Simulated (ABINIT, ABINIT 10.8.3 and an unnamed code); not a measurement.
## Do two plane-wave codes agree on LiF (Griceite)?

Wanted: a cross-check of GW on LiF (Griceite) between programs and kinds of potentials.

Program: ABINIT 10.8.3 and the unnamed code. Level of theory: PBE and many-body steps on it, plane waves. Results are calculated unless marked as measured.

### 1. Starting point

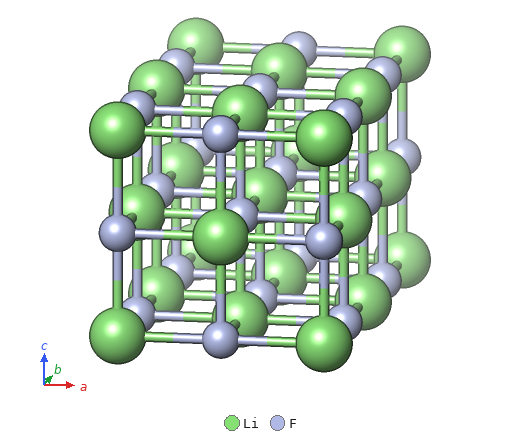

The starting structure, seen slightly off an axis (lithium green, fluorine light blue). 1×2×1 cells are drawn. This picture shows the conventional cell, with its axes. Some periodic images of atoms are drawn too.

The cell and positions come from the Crystallography Open Database and are kept as given unless a step says otherwise.

### 2. Empty states on the mesh, 8×8×8 mesh, 309 bands

This step: ABINIT 10.8.3; DFT, PBE, plane waves, norm-conserving pseudopotentials.

The sums over transitions need many empty states on a uniform mesh; this step solves for them.

Input file run.abi:

```
acell 3*1.0 Angstrom
rprim 
  -0.000000000000 2.014000000000 2.014000000000
  2.014000000000 -0.000000000000 2.014000000000
  2.014000000000 2.014000000000 -0.000000000000
ntypat 2
znucl 3 9
natom 2
typat 1 2
xred 
  0.000000000000 0.000000000000 0.000000000000
  0.500000000000 0.500000000000 0.500000000000
pp_dirpath "pseudos"
pseudos "Li.upf, F.upf"
ecut 36
ngkpt 8 8 8
nshiftk 1
shiftk 0 0 0
kptopt 1
chksymbreak 0
irdden 1
istwfk *1
nband 309
prtvol 0
optdriver 6
gwr_task "HDIAGO"
paral_kgb 0
occopt 1
indata_prefix "in"
outdata_prefix "out"
tmpdata_prefix "tmp"
```

Launch:

```
OMP_NUM_THREADS=1 mpirun -n 8 abinit run.abi > log
```

The program printed:

```text
.Version 10.8.3 of ABINIT. v10.8.2 released Aug 2026.

 Symmetries : space group Fm -3 m (#225); Bravais cF (face-center cubic)
[... echo of the input left out ...]
== DATASET  1 ==================================================================
-   mpi_nproc: 8, omp_nthreads: 1 (-1 if OMP is not activated)

--- !DatasetInfo
iteration_state: {dtset: 1, }
dimensions: {natom: 2, nkpt: 29, mband: 309, nsppol: 1, nspinor: 1, nspden: 1, mpw: 1158, }
cutoff_energies: {ecut:  36.0, pawecutdg:  -1.0, }
[...]
Direct band gap semiconductor
 Fundamental gap:     9.115 (eV)
   VBM:    -0.974 (eV) at k: [ 0.0000E+00,  0.0000E+00,  0.0000E+00]
   CBM:     8.141 (eV) at k: [ 0.0000E+00,  0.0000E+00,  0.0000E+00]
 Direct gap:         9.115 (eV) at k: [ 0.0000E+00,  0.0000E+00,  0.0000E+00]

== END DATASET(S) ==============================================================
================================================================================

 -outvars: echo values of variables after computation  --------
           etotal      0.0000000000E+00
            nband         309
             nkpt          29
          spgroup         225
 [... the other variables as echoed above ...]

 Calculation completed.
```

Run time: 7 s. Hardware: 8 MPI ranks of AMD EPYC 7B13 (Zen 3), shared host; peak memory 1.1 GiB; 53 s of CPU time.

Numbers from this step:

```
gap                                                           : 9.115 eV
k of the valence top                                          : 0, 0, 0
k of the conduction bottom                                    : 0, 0, 0
least direct gap                                              : 9.115 eV
k points computed                                             : 29
lowest point of the top converged band, above the valence top : 384.5253 eV
```

On this mesh the gap is 9.115 eV.

The density comes from a self-consistent run that is not shown.

### 3. Screening, 8×8×8 mesh, 126 bands, screening to 283 eV

The RPA dielectric matrix is built and inverted for each q.

This step: RPA screening on PBE, plane waves, norm-conserving pseudopotentials.

run.abi: that of step 2 with these lines changed.

```diff
@@ -20,10 +20,11 @@
 chksymbreak 0
-irdden 1
 istwfk *1
-nband 309
-prtvol 0
-optdriver 6
-gwr_task "HDIAGO"
-paral_kgb 0
 occopt 1
+irdwfk 1
+optdriver 3
+nband 126
+ecuteps 10.4
+inclvkb 2
+awtr 1
+symchi 1
 indata_prefix "in"
```

The program printed:

```text
.Version 10.8.3 of ABINIT. v10.8.2 released Aug 2026.

 Symmetries : space group Fm -3 m (#225); Bravais cF (face-center cubic)
[... echo of the input left out ...]
== DATASET  1 ==================================================================
-   mpi_nproc: 8, omp_nthreads: 1 (-1 if OMP is not activated)

--- !DatasetInfo
iteration_state: {dtset: 1, }
dimensions: {natom: 2, nkpt: 29, mband: 126, nsppol: 1, nspinor: 1, nspden: 1, mpw: 1158, }
cutoff_energies: {ecut:  36.0, pawecutdg:  -1.0, }
electrons: {nelect:   1.00000000E+01, charge:   0.00000000E+00, occopt:   1.00000000E+00, tsmear:   1.00000000E-02, }

 SCREENING: Calculation of the susceptibility and dielectric matrices

 Based on a program developped by R.W. Godby, V. Olevano, G. Onida, and L. Reining.
 Incorporated in ABINIT by V. Olevano, G.-M. Rignanese, and M. Torrent.
.Using double precision arithmetic ; gwpc =  8

[... cell and pseudopotentials left out ...]
--------------------------------------------------------------------------------

 ==== K-mesh for the wavefunctions ====
 Number of points in the irreducible wedge :    29
[... list of points left out ...]
 Together with 48 symmetry operations and time-reversal symmetry
 yields   512 points in the full Brillouin Zone.

 ==== Q-mesh for the screening function ====
 Number of points in the irreducible wedge :    29
[... list of points left out ...]
 Together with 48 symmetry operations and time-reversal symmetry
 yields   512 points in the full Brillouin Zone.

 setmesh: FFT mesh size selected  =    24x   24x   24
          total number of points  =        13824

 vcoul_init : cutoff-mode = AUXILIARY_FUNCTION
 q-points for optical limit:   1
     1)      0.000010    0.000020    0.000030

- screening: taking advantage of time-reversal symmetry
- Maximum band index for partially occupied states nbvw = 5
- Remaining bands to be divided among processors   nbcw = 121
- Number of bands treated by each node ~15

 Number of electrons calculated from density =   10.0000; Expected =   10.0000
 average of density, n =  0.090697
 r_s =    1.3807
 omega_plasma =   29.0505 [eV]

 calculating chi0 at frequencies [eV] :
  1    0.000000E+00    0.000000E+00
  2    0.000000E+00    2.905047E+01

--------------------------------------------------------------------------------
  q-point number  1        q = ( 0.000000, 0.000000, 0.000000) [r.l.u.]
--------------------------------------------------------------------------------
[... chi0 elements left out ...]
 For q-point:  0.000010 0.000020 0.000030
  dielectric constant =   1.9652
  dielectric constant without local fields =   2.0784

  Average fulfillment of the sum rule on Im[epsilon] for q-point    1 :     86.29  [%]
[... wings left out ...]
  q-point number  2        q = ( 0.125000, 0.000000, 0.000000) [r.l.u.]
--------------------------------------------------------------------------------
[... chi0 elements left out ...]
  Average fulfillment of the sum rule on Im[epsilon] for q-point    2 :     96.91  [%]

 [... 27 further q-points ...]
```

The job ended after 2 min (8 MPI ranks; peak memory 2.1 GiB; 16 min of CPU time).

Numbers from this step:

```yaml
eps_infinity_with_local_fields_on_this_mesh_along_the_program_s_q_direction: 1.965
the_same_without_local_fields: 2.078
plasma_frequency: 29.05 eV
plane_waves_in_the_screening_matrix: 169
```

Local fields lower ε∞ by 5 %.

### 4. ABINIT, norm-conserving, Godby-Needs plasmon pole

The self-energy is evaluated for the states that the input lists, and the levels follow from it, in one-shot runs by the linearised quasiparticle equation.

This step: G0W0 on PBE, plane waves, norm-conserving pseudopotentials.

run.abi: that of step 3 with these lines changed.

```diff
@@ -23,8 +23,15 @@
 irdwfk 1
-optdriver 3
+optdriver 4
 nband 126
+gwcalctyp 0
+ecutsigx 36
+symsigma 1
+nkptgw 1
+kptgw 
+  0.0000000000 0.0000000000 0.0000000000
+bdgw 
+  3 9
 ecuteps 10.4
-inclvkb 2
-awtr 1
-symchi 1
+irdscr 1
+ppmodel 1
 indata_prefix "in"
```

The program printed:

```text
.Version 10.8.3 of ABINIT. v10.8.2 released Aug 2026.

 Symmetries : space group Fm -3 m (#225); Bravais cF (face-center cubic)
[... echo of the input left out ...]
== DATASET  1 ==================================================================
-   mpi_nproc: 8, omp_nthreads: 1 (-1 if OMP is not activated)

--- !DatasetInfo
iteration_state: {dtset: 1, }
dimensions: {natom: 2, nkpt: 29, mband: 126, nsppol: 1, nspinor: 1, nspden: 1, mpw: 1158, }
cutoff_energies: {ecut:  36.0, pawecutdg:  -1.0, }
electrons: {nelect:   1.00000000E+01, charge:   0.00000000E+00, occopt:   1.00000000E+00, tsmear:   1.00000000E-02, }

 SIGMA: Calculation of the GW corrections

 Based on a program developped by R.W. Godby, V. Olevano, G. Onida, and L. Reining.
 Incorporated in ABINIT by V. Olevano, G.-M. Rignanese, and M. Torrent.
.Using double precision arithmetic ; gwpc =  8

[... cell and pseudopotentials left out ...]
--------------------------------------------------------------------------------

 ==== K-mesh for the wavefunctions ====
 Number of points in the irreducible wedge :    29
[... list of points left out ...]
 Together with 48 symmetry operations and time-reversal symmetry
 yields   512 points in the full Brillouin Zone.

 ==== Q-mesh for screening function ====
 Number of points in the irreducible wedge :    29
[... list of points left out ...]
 Together with 48 symmetry operations and time-reversal symmetry
 yields   512 points in the full Brillouin Zone.

 vcoul_init : cutoff-mode = AUXILIARY_FUNCTION
 q-points for optical limit:   1
     1)      0.000010    0.000020    0.000030
 setmesh: FFT mesh size selected  =    30x   30x   30
          total number of points  =        27000

 Number of electrons calculated from density =   10.0000; Expected =   10.0000
 average of density, n =  0.090697
 r_s =    1.3807
 omega_plasma =   29.0505 [eV]

 === KS Band Gaps ===
  >>>> For spin  1
   Minimum direct gap =   9.1146 [eV], located at k-point      :   0.0000  0.0000  0.0000
   Fundamental gap    =   9.1146 [eV], Top of valence bands at :   0.0000  0.0000  0.0000
                                       Bottom of conduction at :   0.0000  0.0000  0.0000
 SIGMA fundamental parameters:
 PLASMON POLE MODEL  1
 number of plane-waves for SigmaX                 1139
 number of plane-waves for SigmaC and W            169
 number of plane-waves for wavefunctions          1139
 number of bands                                   126
 number of independent spin polarizations            1
 number of spinorial components                      1
 number of k-points in IBZ                          29
 number of q-points in IBZ                          29
 number of symmetry operations                      48
 number of k-points in BZ                          512
 number of q-points in BZ                          512
 number of frequencies for dSigma/dE                 9
 frequency step for dSigma/dE [eV]                0.25
 number of omega for Sigma on real axis              0
 max omega for Sigma on real axis  [eV]           0.00
 zcut for avoiding poles [eV]                     0.10

 EPSILON^-1 parameters (SCR file):
 dimension of the eps^-1 matrix on file            169
 dimension of the eps^-1 matrix used               169
 number of plane-waves for wavefunctions          1139
 number of bands                                   126
 number of q-points in IBZ                          29
 number of frequencies                               2
 number of real frequencies                          1
 number of imag frequencies                          1

 matrix elements of self-energy operator (all in [eV])

 Perturbative Calculation

--- !SelfEnergy_ee
iteration_state: {dtset: 1, }
kpoint     : [   0.000,    0.000,    0.000, ]
spin       : 1
KS_gap     :    9.115
QP_gap     :   13.422
Delta_QP_KS:    4.308
data: !SigmaeeData |
     Band     E0 <VxcDFT>   SigX SigC(E0)      Z dSigC/dE  Sig(E)    E-E0       E
        3  -0.974 -23.053 -30.736   4.364   0.826  -0.210 -25.795  -2.742  -3.716
        4  -0.974 -23.053 -30.736   4.364   0.826  -0.210 -25.795  -2.742  -3.716
        5  -0.974 -23.053 -30.736   4.364   0.826  -0.210 -25.795  -2.742  -3.716
        6   8.141 -11.451  -6.603  -3.090   0.891  -0.123  -9.885   1.566   9.706
        7  23.017 -10.011  -3.078  -4.139   0.884  -0.131  -7.541   2.470  25.487
        8  23.017 -10.011  -3.078  -4.139   0.884  -0.131  -7.541   2.470  25.487
        9  23.017 -10.011  -3.078  -4.139   0.884  -0.131  -7.541   2.470  25.487

== END DATASET(S) ==============================================================
================================================================================

 -outvars: echo values of variables after computation  --------
           etotal      0.0000000000E+00
            nband         126
             nkpt          29
          spgroup         225
 [... the other variables as echoed above ...]

 Calculation completed.
```

It took 7.5 s on 8 MPI ranks; peak memory 1.8 GiB; 58 s of CPU time.

This step gave:

| Property | Result |
| --- | --- |
| G0W0 gap on the points computed | 13.42 eV |
| starting gap on the mesh | 9.115 eV |
| k of the valence top | 0, 0, 0 |
| k of the conduction bottom | 0, 0, 0 |
| Z at the valence top | 0.826 |
| Z at the conduction bottom | 0.891 |
| least direct G0W0 gap on the computed points | 13.42 eV |

The gap on the mesh goes from 9.11 eV to 13.42 eV, a correction of +4.31 eV.

### 5. Screening, 8×8×8 mesh, 126 bands, screening to 283 eV

This step: RPA screening on PBE, plane waves, norm-conserving pseudopotentials.

run.abi: that of step 4 with these lines changed.

```diff
@@ -23,15 +23,14 @@
 irdwfk 1
-optdriver 4
+optdriver 3
 nband 126
-gwcalctyp 0
-ecutsigx 36
-symsigma 1
-nkptgw 1
-kptgw 
-  0.0000000000 0.0000000000 0.0000000000
-bdgw 
-  3 9
 ecuteps 10.4
-irdscr 1
-ppmodel 1
+inclvkb 2
+awtr 1
+symchi 1
+gwcalctyp 2
+nfreqre 16
+freqremax 40 eV
+nfreqim 8
+spmeth 1
+nomegasf 120
 indata_prefix "in"
```

The program printed:

```text
.Version 10.8.3 of ABINIT. v10.8.2 released Aug 2026.

 Symmetries : space group Fm -3 m (#225); Bravais cF (face-center cubic)
[... echo of the input left out ...]
== DATASET  1 ==================================================================
-   mpi_nproc: 8, omp_nthreads: 1 (-1 if OMP is not activated)

--- !DatasetInfo
iteration_state: {dtset: 1, }
dimensions: {natom: 2, nkpt: 29, mband: 126, nsppol: 1, nspinor: 1, nspden: 1, mpw: 1158, }
cutoff_energies: {ecut:  36.0, pawecutdg:  -1.0, }
electrons: {nelect:   1.00000000E+01, charge:   0.00000000E+00, occopt:   1.00000000E+00, tsmear:   1.00000000E-02, }

 SCREENING: Calculation of the susceptibility and dielectric matrices

 Based on a program developped by R.W. Godby, V. Olevano, G. Onida, and L. Reining.
 Incorporated in ABINIT by V. Olevano, G.-M. Rignanese, and M. Torrent.
.Using double precision arithmetic ; gwpc =  8

[... cell and pseudopotentials left out ...]
--------------------------------------------------------------------------------

 ==== K-mesh for the wavefunctions ====
 Number of points in the irreducible wedge :    29
[... list of points left out ...]
 Together with 48 symmetry operations and time-reversal symmetry
 yields   512 points in the full Brillouin Zone.

 ==== Q-mesh for the screening function ====
 Number of points in the irreducible wedge :    29
[... list of points left out ...]
 Together with 48 symmetry operations and time-reversal symmetry
 yields   512 points in the full Brillouin Zone.

 setmesh: FFT mesh size selected  =    24x   24x   24
          total number of points  =        13824

 vcoul_init : cutoff-mode = AUXILIARY_FUNCTION
 q-points for optical limit:   1
     1)      0.000010    0.000020    0.000030

- screening: taking advantage of time-reversal symmetry
- Maximum band index for partially occupied states nbvw = 5
- Remaining bands to be divided among processors   nbcw = 121
- Number of bands treated by each node ~15

 Number of electrons calculated from density =   10.0000; Expected =   10.0000
 average of density, n =  0.090697
 r_s =    1.3807
 omega_plasma =   29.0505 [eV]

 calculating chi0 at frequencies [eV] :
  1    0.000000E+00    0.000000E+00
  2    2.666667E+00    0.000000E+00
  3    5.333333E+00    0.000000E+00
[...]
23    0.000000E+00    7.398648E+01
 24    0.000000E+00    1.041738E+02

--------------------------------------------------------------------------------
  q-point number  1        q = ( 0.000000, 0.000000, 0.000000) [r.l.u.]
--------------------------------------------------------------------------------
[... chi0 elements left out ...]
  [... further frequencies ...]

 No. of calculated frequencies >  15, stop printing
 For q-point:  0.000010 0.000020 0.000030
  dielectric constant =   1.9719
  dielectric constant without local fields =   2.0859

  Average fulfillment of the sum rule on Im[epsilon] for q-point    1 :     86.29  [%]
[... wings left out ...]
  q-point number  2        q = ( 0.125000, 0.000000, 0.000000) [r.l.u.]
--------------------------------------------------------------------------------
[... chi0 elements left out ...]
  [... further frequencies ...]

 No. of calculated frequencies >  15, stop printing
  Average fulfillment of the sum rule on Im[epsilon] for q-point    2 :     96.91  [%]

 [... 27 further q-points ...]
```

Elapsed: 3.9 min, on 8 MPI ranks; peak memory 2.3 GiB.

This step gave:

```yaml
eps_infinity_with_local_fields_on_this_mesh_along_the_program_s_q_direction: 1.972
the_same_without_local_fields: 2.086
plasma_frequency: 29.05 eV
plane_waves_in_the_screening_matrix: 169
```

(Continued in part 2 of 2.)

[Paths, hosts, dates, memory and timing lines, banners, echoed tables and standing remarks are left out of the program output.]

[Logs are printed without paths, hosts, clocks, repeated set-up lines and the standing remarks that a program may print on its own settings, such as how far it seeks lower states.]

[Runs of the session that timed out or met a known fault of the program may be left out.]

[Hosts, paths, dates, database ids (printed as entryN), source tags and the programs' standing remarks are cut or masked in the printed files.]

[G0W0 gaps are taken among the corrected bands and points alone; a level outside them can change the order at an edge.]

[Where the unnamed code stands beside ABINIT at settings called matched, ABINIT's density can come from a denser mesh and the files from another edition; pairs whose starting gaps differed by over 0.03 eV were left out, so agreement reads better than it is.]
